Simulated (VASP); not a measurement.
# SiH4 on the (0 0 1) face of PtSe2

Aim: how strongly SiH4 binds to the (0 0 1) face of PtSe2, and how it shifts the vacuum level. The molecule starts over a top site, tilted. The start is a cell from a database of measured crystal structures.

Main program and level: VASP 6.6.1; RPBE; plane waves and PAW (Se, Pt), in the first sound run; inputs show where later runs differ.

The database entry behind the starting cell has ideal inner coordinates that were not refined, so it need not match the best structure at ambient conditions.

### Step 1. Starting point

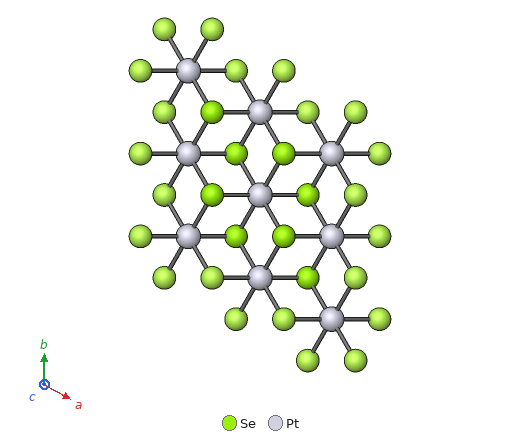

The cell as given, from above (selenium green, platinum light grey). Some periodic images of atoms are drawn too.

The cell holds 12 atoms: 8 Se and 4 Pt. Cell: a = 7.448 Å, b = 7.448 Å, c = 22.873 Å, α = 90.0°, β = 90.0°, γ = 120.0°. It derives from PtSe2. the (0 0 1) slab of PtSe2, cut from the database cell. Vacuum lies along c.

### Step 2. Surface relaxation

The free atoms relax, while those held by selective dynamics keep their cut positions.

INCAR reads:

```
SYSTEM = PtSe2
PREC = Normal
ENCUT = 300
EDIFF = 1E-05
NELM = 120
ISMEAR = 0
SIGMA = 0.05
LREAL = Auto
ALGO = Fast
GGA = RP
NBANDS = 56
LASPH = .TRUE.
LORBIT = 11
LWAVE = .FALSE.
LCHARG = .FALSE.
NCORE = 4
IBRION = 2
NSW = 40
ISIF = 2
EDIFFG = -0.03
POTIM = 0.4
MAXMIX = 40
IDIPOL = 3
LDIPOL = .TRUE.
DIPOL = 0.5 0.5 0.402
```

POSCAR reads:

```
PtSe2
1.0
    7.4480012092      0.0000000000      0.0000000000
   -3.7240006046      6.4501582546      0.0000000000
    0.0000000000      0.0000000000     22.8732000000
Se Pt
8 4
Selective dynamics
Direct
    0.3333333300      0.1666666700      0.3471311400  F F F
    0.3333333300      0.6666666700      0.3471311400  F F F
    0.8333333300      0.1666666700      0.3471311400  F F F
    0.8333333300      0.6666666700      0.3471311400  F F F
    0.1666666700      0.3333333300      0.4577846600  T T T
    0.1666666700      0.8333333300      0.4577846600  T T T
    0.6666666700      0.3333333300      0.4577846600  T T T
    0.6666666700      0.8333333300      0.4577846600  T T T
    0.0000000000      0.0000000000      0.4024579000  T T T
    0.0000000000      0.5000000000      0.4024579000  T T T
    0.5000000000      0.0000000000      0.4024579000  T T T
    0.5000000000      0.5000000000      0.4024579000  T T T
```

KPOINTS reads:

```
Automatic mesh
0
Gamma
3 3 1
0 0 0
```

PAW data sets: Se and Pt (PBE family, release 64).

Started as:

```bash
mpirun -np 4 vasp_std
```

The log of the run:

```text
[banner, memory and clock lines left out]
running    4 mpi-ranks, on    1 nodes
 distrk:  each k-point on    4 cores,    1 groups
 distr:  one band on    4 cores,    1 groups

 POSCAR found type information on POSCAR SePt
 POSCAR found :  2 types and      12 ions
|                                                                             |
|               ----> ADVICE to this user running VASP <----                  |
|                                                                             |
|     You enforced a specific xc type in the INCAR file but a different       |
|     [... a line on the potential file left out ...]
|     I HOPE YOU KNOW WHAT YOU ARE DOING!                                     |
|                                                                             |

 LDA part: xc-table for (Slater+PW92), standard interpolation
 POSCAR, INCAR and KPOINTS ok, starting setup
 FFT: planning ... GRIDC
 FFT: planning ... GRID_SOFT
 FFT: planning ... GRID
 WAVECAR not read
 entering main loop
       N       E                     dE             d eps       ncg     rms          rms(c)
DAV:   1     0.609852925967E+03    0.60985E+03   -0.22364E+04   352   0.753E+02
DAV:   2     0.355336659697E+02   -0.57432E+03   -0.54646E+03   504   0.184E+02
DAV:   3    -0.527585702027E+02   -0.88292E+02   -0.87298E+02   400   0.806E+01
DAV:   4    -0.552035689793E+02   -0.24450E+01   -0.23818E+01   432   0.147E+01
DAV:   5    -0.552580510907E+02   -0.54482E-01   -0.54389E-01   440   0.216E+00    0.256E+01
RMM:   6    -0.527341542829E+02    0.25239E+01   -0.17531E+01   336   0.139E+01    0.140E+01
RMM:   7    -0.522781895448E+02    0.45596E+00   -0.24914E+00   336   0.605E+00    0.642E+00
RMM:   8    -0.521691752648E+02    0.10901E+00   -0.21452E-01   337   0.196E+00    0.955E-01
RMM:   9    -0.521678399055E+02    0.13354E-02   -0.12151E-01   338   0.120E+00    0.348E-01
RMM:  10    -0.521691540514E+02   -0.13141E-02   -0.16761E-02   367   0.369E-01    0.348E-01
RMM:  11    -0.521692569388E+02   -0.10289E-03   -0.28643E-03   393   0.145E-01    0.376E-01
RMM:  12    -0.521694902365E+02   -0.23330E-03   -0.22758E-03   336   0.176E-01    0.662E-01
RMM:  13    -0.521689199199E+02    0.57032E-03   -0.22006E-03   336   0.127E-01    0.601E-01
RMM:  14    -0.521690352421E+02   -0.11532E-03   -0.61965E-04   342   0.685E-02    0.665E-01
RMM:  15    -0.521691408304E+02   -0.10559E-03   -0.38598E-04   334   0.654E-02    0.608E-01
RMM:  16    -0.521692434583E+02   -0.10263E-03   -0.50833E-04   337   0.837E-02    0.425E-01
RMM:  17    -0.521693016342E+02   -0.58176E-04   -0.19862E-04   336   0.495E-02    0.305E-01
RMM:  18    -0.521692859128E+02    0.15721E-04   -0.40158E-05   270   0.199E-02    0.254E-01
RMM:  19    -0.521692194693E+02    0.66443E-04   -0.57622E-05   288   0.223E-02    0.179E-01
RMM:  20    -0.521692221367E+02   -0.26674E-05   -0.28470E-04   377   0.448E-02    0.108E-01
RMM:  21    -0.521692051680E+02    0.16969E-04   -0.23289E-05   218   0.177E-02    0.811E-02
RMM:  22    -0.521692470474E+02   -0.41879E-04   -0.26805E-05   218   0.152E-02    0.793E-02
RMM:  23    -0.521692903526E+02   -0.43305E-04   -0.22990E-05   218   0.119E-02    0.993E-02
RMM:  24    -0.521692985823E+02   -0.82297E-05   -0.27842E-05   219   0.202E-02
   1 F= -.52169299E+02 E0= -.52169299E+02  d E =-.521693E+02
 curvature:   0.00 expect dE= 0.000E+00 dE for cont linesearch  0.000E+00
 trial: gam= 0.00000 g(F)=  0.107E+00 g(S)=  0.000E+00 ort = 0.000E+00 (trialstep = 0.100E+01)
 search vector abs. value=  0.107E+00
 bond charge predicted
       N       E                     dE             d eps       ncg     rms          rms(c)
DAV:   1    -0.522433720816E+02   -0.74082E-01   -0.34477E+00   352   0.574E+00    0.759E-01
RMM:   2    -0.522699179266E+02   -0.26546E-01   -0.20140E-01   337   0.155E+00    0.190E+00
RMM:   3    -0.522606165393E+02    0.93014E-02   -0.74094E-02   336   0.905E-01    0.213E+00
RMM:   4    -0.522592661503E+02    0.13504E-02   -0.84303E-03   345   0.319E-01    0.134E+00
RMM:   5    -0.522584885365E+02    0.77761E-03   -0.14147E-02   336   0.482E-01    0.342E-01
RMM:   6    -0.522579814323E+02    0.50710E-03   -0.34062E-03   336   0.178E-01    0.481E-01
RMM:   7    -0.522579220469E+02    0.59385E-04   -0.26123E-03   337   0.190E-01    0.176E-01
RMM:   8    -0.522578443854E+02    0.77661E-04   -0.23442E-04   336   0.613E-02    0.590E-02
RMM:   9    -0.522578959223E+02   -0.51537E-04   -0.10999E-04   325   0.325E-02    0.583E-02
RMM:  10    -0.522579479989E+02   -0.52077E-04   -0.41703E-05   275   0.240E-02    0.215E-02
RMM:  11    -0.522579736315E+02   -0.25633E-04   -0.51269E-06   203   0.788E-03    0.187E-02
RMM:  12    -0.522579786525E+02   -0.50210E-05   -0.18469E-06   175   0.514E-03
   2 F= -.52257979E+02 E0= -.52257979E+02  d E =-.886801E-01
[...]
3 F= -.52309370E+02 E0= -.52309370E+02  d E =-.140071E+00
[...]
4 F= -.52282293E+02 E0= -.52282293E+02  d E =-.112994E+00
[...]
5 F= -.52318974E+02 E0= -.52318974E+02  d E =-.149675E+00
[...]
6 F= -.52379208E+02 E0= -.52379208E+02  d E =-.602344E-01
[...]
7 F= -.52405300E+02 E0= -.52405300E+02  d E =-.863257E-01
 curvature:  -1.89 expect dE=-0.138E-02 dE for cont linesearch -0.718E-03
 ZBRENT: extrapolating
 opt :   2.3667  next Energy=   -52.406173 (dE=-0.872E-01)
 bond charge predicted
       N       E                     dE             d eps       ncg     rms          rms(c)
DAV:   1    -0.524040996731E+02    0.12006E-02   -0.11181E+00   336   0.330E+00    0.217E-01
RMM:   2    -0.524055266507E+02   -0.14270E-02   -0.14432E-02   336   0.540E-01    0.751E-02
RMM:   3    -0.524058239894E+02   -0.29734E-03   -0.28132E-03   337   0.229E-01    0.288E-02
RMM:   4    -0.524059379181E+02   -0.11393E-03   -0.97374E-04   423   0.108E-01    0.274E-02
RMM:   5    -0.524059360205E+02    0.18975E-05   -0.48922E-05   253   0.247E-02
   8 F= -.52405936E+02 E0= -.52405936E+02  d E =-.869621E-01
 curvature:  -2.30 expect dE=-0.653E-05 dE for cont linesearch -0.575E-05
 trial: gam= 0.00000 g(F)=  0.284E-05 g(S)=  0.000E+00 ort =-0.595E-03 (trialstep = 0.129E+01)
 search vector abs. value=  0.284E-05
 reached required accuracy - stopping structural energy minimisation
```

The job ended after 46 s (4 MPI ranks of Intel Xeon 6975P-C (Granite Rapids), shared host; peak memory 0.7 GiB; 3 min of CPU time).

Lines that name or quote the potential files are left out of all logs, and their timing lines are given in words.

From OUTCAR (step 2):

```text
ion  position               nearest neighbor table
   1  0.333  0.167  0.347-   9 2.49  12 2.49  11 2.49
   2  0.333  0.667  0.347-  10 2.49  11 2.49  12 2.49
   3  0.833  0.167  0.347-  11 2.49  10 2.49   9 2.49
   4  0.833  0.667  0.347-  12 2.49   9 2.49  10 2.49
   5  0.167  0.333  0.458-  12 2.49   9 2.49  10 2.49
   6  0.167  0.833  0.458-  11 2.49  10 2.49   9 2.49
   7  0.667  0.333  0.458-  10 2.49  11 2.49  12 2.49
   8  0.667  0.833  0.458-   9 2.49  12 2.49  11 2.49
   9  0.000  0.000  0.402-   1 2.49   8 2.49   5 2.49   4 2.49   6 2.49   3 2.49
  10  0.000  0.500  0.402-   2 2.49   7 2.49   6 2.49   3 2.49   4 2.49   5 2.49
  11  0.500  0.000  0.402-   3 2.49   6 2.49   2 2.49   7 2.49   1 2.49   8 2.49
  12  0.500  0.500  0.402-   4 2.49   5 2.49   1 2.49   8 2.49   7 2.49   2 2.49

  LATTYP: Found a hexagonal cell.
 ALAT       =     7.4480012092
 C/A-ratio  =     3.0710521330

 Subroutine GETGRP returns: Found 12 space group operations
 (whereof  6 operations were pure point group operations)

The static configuration has the point symmetry C_3v.
 The point group associated with its full space group is D_3d.

 Found      3 irreducible k-points:

   k-points           NKPTS =      3   k-points in BZ     NKDIM =      3   number of bands    NBANDS=     56

   dimension x,y,z NGX =    32 NGY =   32 NGZ =   98
   dimension x,y,z NGXF=    64 NGYF=   64 NGZF=  196

   ENCUT  =  300.0 eV  22.05 Ry    4.70 a.u.  10.52 10.52 32.30*2*pi/ulx,y,z

   NELECT =      88.0000    total number of electrons

 k-points in reciprocal lattice and weights: Automatic mesh
   0.00000000  0.00000000  0.00000000       0.111
   0.33333333  0.00000000  0.00000000       0.667
   0.33333333  0.33333333  0.00000000       0.222

 dipolmoment           0.000000      0.000000      0.000435 electrons x Angstroem

 average (electrostatic) potential at core
       1 -61.3272       2 -61.3272       3 -61.3272       4 -61.3272       5 -61.3266
       6 -61.3266       7 -61.3266       8 -61.3266       9 -77.2894      10 -77.2894
      11 -77.2894      12 -77.2894

 E-fermi :  -2.8425

 k-point     1 :       0.0000    0.0000    0.0000
  band No.  band energies     occupation
    ...
     40      -4.5696      2.00000
     41      -4.4337      2.00000
     42      -3.7675      2.00000
     43      -3.1236      2.00000
     44      -3.1236      2.00000
     45      -0.7668      0.00000
     46      -0.7668      0.00000
     47      -0.7668      0.00000
     48      -0.4946      0.00000
     49      -0.4946      0.00000
    ...

 k-point     2 :       0.3333    0.0000    0.0000
  band No.  band energies     occupation
    ...
     40      -3.7688      2.00000
     41      -3.7366      2.00000
     42      -3.4082      2.00000
     43      -3.3273      2.00000
     44      -3.1891      2.00000
     45      -1.5001      0.00000
     46      -1.3754      0.00000
     47      -1.3754      0.00000
     48      -1.3572      0.00000
     49      -0.8845      0.00000
    ...

 k-point     3 :       0.3333    0.3333    0.0000
  band No.  band energies     occupation
    ...
     40      -3.8189      2.00000
     41      -3.8189      2.00000
     42      -3.2248      2.00000
     43      -3.2248      2.00000
     44      -3.2248      2.00000
     45      -1.4018      0.00000
     46      -1.4018      0.00000
     47      -1.4018      0.00000
     48      -1.3663      0.00000
     49      -1.3632      0.00000
    ...

  Total        3.7312048      3.7312048     -0.2895623      0.0000000      0.0000000     -0.0000000
  in kB        5.4402973      5.4402973     -0.4221974      0.0000000      0.0000000     -0.0000000
  external PRESSURE =       3.4861324 kB  Pullay stress =       0.0000000 kB

  energy-cutoff  :      300.00
  volume of cell :     1098.85
      direct lattice vectors                 reciprocal lattice vectors
     7.448001209  0.000000000  0.000000000     0.134264210  0.077517478  0.000000000
    -3.724000605  6.450158255  0.000000000     0.000000000  0.155034956  0.000000000
     0.000000000  0.000000000 22.873200000     0.000000000  0.000000000  0.043719287

 POSITION                                       TOTAL-FORCE (eV/Angst)
 -----------------------------------------------------------------------------------
      1.86200      1.07503      7.94000        -0.000000      0.000000      0.005434
     -0.00000      4.30011      7.94000         0.000000     -0.000000      0.005434
      5.58600      1.07503      7.94000        -0.000000      0.000000      0.005434
      3.72400      4.30011      7.94000         0.000000     -0.000000      0.005434
      0.00000      2.15005     10.61529        -0.000000      0.000000     -0.001374
     -1.86200      5.37513     10.61529         0.000000     -0.000000     -0.001374
      3.72400      2.15005     10.61529        -0.000000      0.000000     -0.001374
      1.86200      5.37513     10.61529         0.000000     -0.000000     -0.001374
     -3.72400      6.45016      9.27686         0.000000     -0.000000     -0.004060
     -1.86200      3.22508      9.27686         0.000000     -0.000000     -0.004060
      3.72400      0.00000      9.27686         0.000000     -0.000000     -0.004060
      1.86200      3.22508      9.27686         0.000000     -0.000000     -0.004060
 -----------------------------------------------------------------------------------
    total drift:                               -0.000000      0.000002     -0.109633

  FREE ENERGIE OF THE ION-ELECTRON SYSTEM (eV)
  ---------------------------------------------------
  free  energy   TOTEN  =       -52.4059360205 eV

  energy  without entropy=      -52.4059360205  energy(sigma->0) =      -52.40593602

 reached required accuracy - stopping structural energy minimisation

 vacuum level on the upper side and lower side of the slab         2.349         2.333

 total charge
# of ion       s       p       d       tot
------------------------------------------
    1        1.475   2.247   0.054   3.776
    2        1.475   2.247   0.054   3.776
    3        1.475   2.247   0.054   3.776
    4        1.475   2.247   0.054   3.776
    5        1.476   2.247   0.054   3.776
    6        1.476   2.247   0.054   3.776
    7        1.476   2.247   0.054   3.776
    8        1.476   2.247   0.054   3.776
    9        0.670   0.681   7.972   9.323
   10        0.670   0.681   7.972   9.323
   11        0.670   0.681   7.972   9.323
   12        0.670   0.681   7.972   9.323
--------------------------------------------------
tot         14.483  20.698  32.316  67.497
```

CONTCAR:

```
PtSe2
   1.00000000000000
     7.4480012092000001    0.0000000000000000    0.0000000000000000
    -3.7240006046000000    6.4501582545999998    0.0000000000000000
     0.0000000000000000    0.0000000000000000   22.8732000000000006
  Se              Pt
     8     4
Selective dynamics
Direct
     0.3333333300000021    0.1666666699999979    0.3471311400000019   F   F   F
     0.3333333300000021    0.6666666699999979    0.3471311400000019   F   F   F
     0.8333333300000021    0.1666666699999979    0.3471311400000019   F   F   F
     0.8333333300000021    0.6666666699999979    0.3471311400000019   F   F   F
     0.1666666699999979    0.3333333300000021    0.4640927594056359   T   T   T
     0.1666666699999979    0.8333333300000021    0.4640927594056359   T   T   T
     0.6666666699999979    0.3333333300000021    0.4640927594056359   T   T   T
     0.6666666699999979    0.8333333300000021    0.4640927594056359   T   T   T
     0.0000000000000000    1.0000000000000000    0.4055777727701601   T   T   T
     0.0000000000000000    0.5000000000000000    0.4055777727701601   T   T   T
     0.5000000000000000    0.0000000000000000    0.4055777727701601   T   T   T
     0.5000000000000000    0.5000000000000000    0.4055777727701601   T   T   T
```

The gap is read on the k-mesh alone, so it is an upper bound where the band edges lie off the mesh. The PAW data sets were made with PBE, which is usual practice but a small mismatch for other functionals. The run keeps the 6 symmetry operations of its start, so it cannot find a distortion of lower symmetry.

Relaxation path:

```csv
step,energy less that of the first step (eV),largest force (eV/Å)
1,0.0000,0.8333
2,-0.0887,0.5076
3,-0.1401,0.5561
4,-0.1130,1.0426
5,-0.1497,0.7228
6,-0.2099,0.3599
7,-0.2360,0.0684
8,-0.2366,0.0041
```

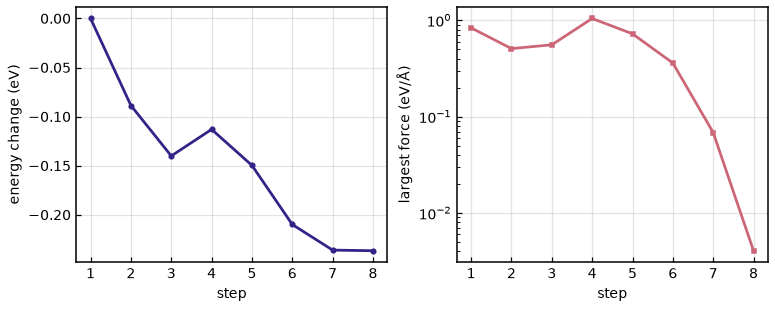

Energy and largest force along the relaxation.

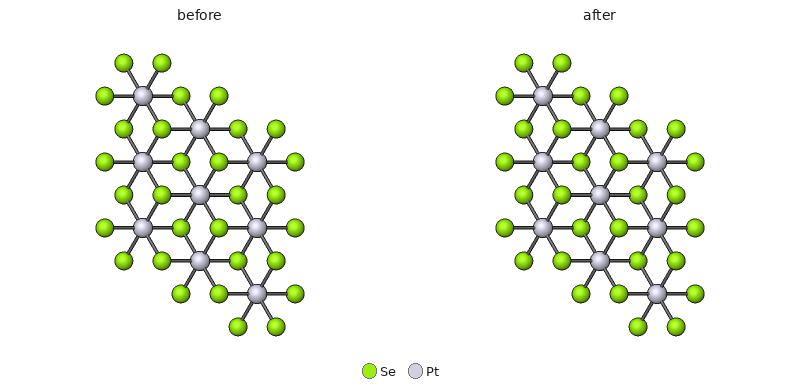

The structure before and after the relaxation, drawn at the same scale.

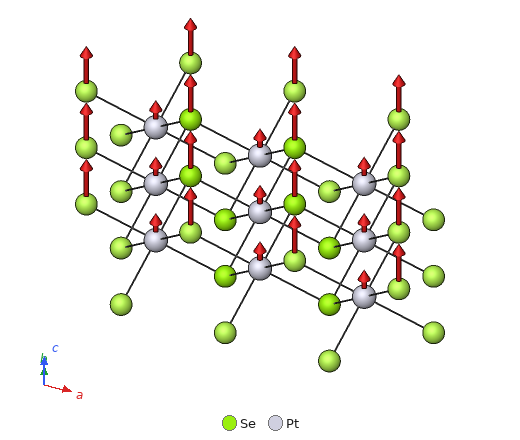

Displacements in the relaxation, exaggerated; the longest in the cell stands for 0.14 Å. Some periodic images of atoms are drawn too.

The atoms that moved most (Å):

```csv
atom,dx,dy,dz,length
Se8,0.000,0.000,0.144,0.144
Se7,0.000,0.000,0.144,0.144
Se6,0.000,0.000,0.144,0.144
Se5,0.000,0.000,0.144,0.144
Pt12,0.000,0.000,0.071,0.071
Pt11,0.000,0.000,0.071,0.071
Pt10,0.000,0.000,0.071,0.071
Pt9,0.000,0.000,0.071,0.071
```

Final coordinates:

```xyz
12
Lattice="7.4480 0.0000 0.0000 -3.7240 6.4502 0.0000 0.0000 0.0000 22.8732" Properties=species:S:1:pos:R:3
Se    1.8620    1.0750    7.9400
Se    0.0000    4.3001    7.9400
Se    5.5860    1.0750    7.9400
Se    3.7240    4.3001    7.9400
Se    0.0000    2.1501   10.6153
Se   -1.8620    5.3751   10.6153
Se    3.7240    2.1501   10.6153
Se    1.8620    5.3751   10.6153
Pt    0.0000    0.0000    9.2769
Pt   -1.8620    3.2251    9.2769
Pt    3.7240    0.0000    9.2769
Pt    1.8620    3.2251    9.2769
```

Numbers from this step:

* electronic cycles: 90
* electrons: 88
* free energy (TOTEN): -52.4059 eV
* Fermi energy: -2.842 eV
* metallic: no
* dipole moment: 0, 0, 4.35e-4 e·Å
* gap on the k-mesh: 1.624 eV
* least direct gap on the k-mesh: 1.689 eV

The run ended after 8 ionic steps, 0.237 eV below its first step, once the forces on the free atoms met EDIFFG = -0.03.

(Continued in part 2 of 5.)

[Lines on the potential files, build, host, timing and source positions are cut from VASP's logs without a mark.]

[Logs are printed without paths, hosts, clocks, repeated set-up lines and the standing remarks that a program may print on its own settings, such as how far it seeks lower states.]

[Hosts, paths, dates, database ids (printed as entryN), source tags and the programs' standing remarks are cut or masked in the printed files.]

[Runs that stopped without an error message from VASP are left out.]

[In band tables of VASP the shares of atoms and orbitals are scaled to a sum of 1 inside the atoms' spheres.]
